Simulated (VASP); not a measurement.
# Counting the atoms in a cell of CaRu₂P₂

CaRu₂P₂ (space group I4/mmm, No. 139); a = 4.054 Å and c = 9.718 Å. This is the relaxed structure, by rev-vdW-DF2 in VASP.

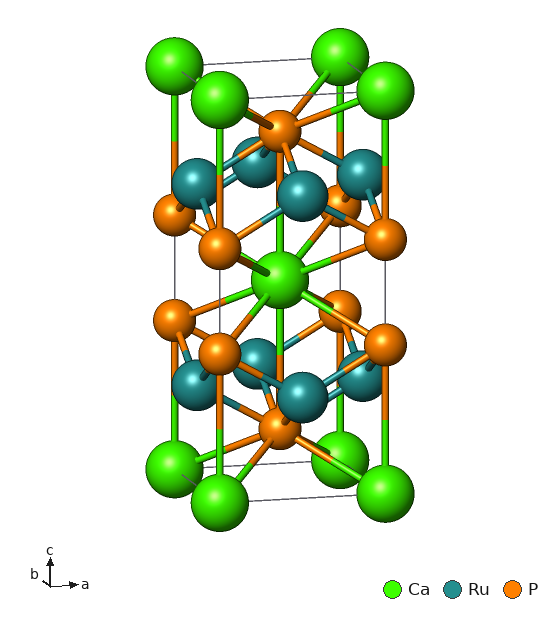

The picture shows more atoms than one cell owns: a corner is shared by eight cells, an edge by four and a face by two. That gives:

```
element        place  drawn  share of each  atoms
     Ca  at a corner      8            1/8      1
     Ca       inside      1              1      1
     Ru    on a face      8            1/2      4
      P   on an edge      8            1/4      2
      P       inside      2              1      2
```

So the cell holds 2 Ca, 4 Ru and 4 P, which is two formula units of CaRu₂P₂.

Its volume is 159.74 Å³ and the atoms in it weigh 608.33 u, so the density is 608.33 × 1.6605 / 159.74 = 6.32 g/cm³.

The run (VASP, cell relaxation, rev-vdW-DF2, CaP2Ru2, 5 atoms, k-mesh 7×7×7, cutoff 400 eV) took 3.8 min on 4 MPI ranks of Intel Xeon 6975P-C (Granite Rapids), shared host.
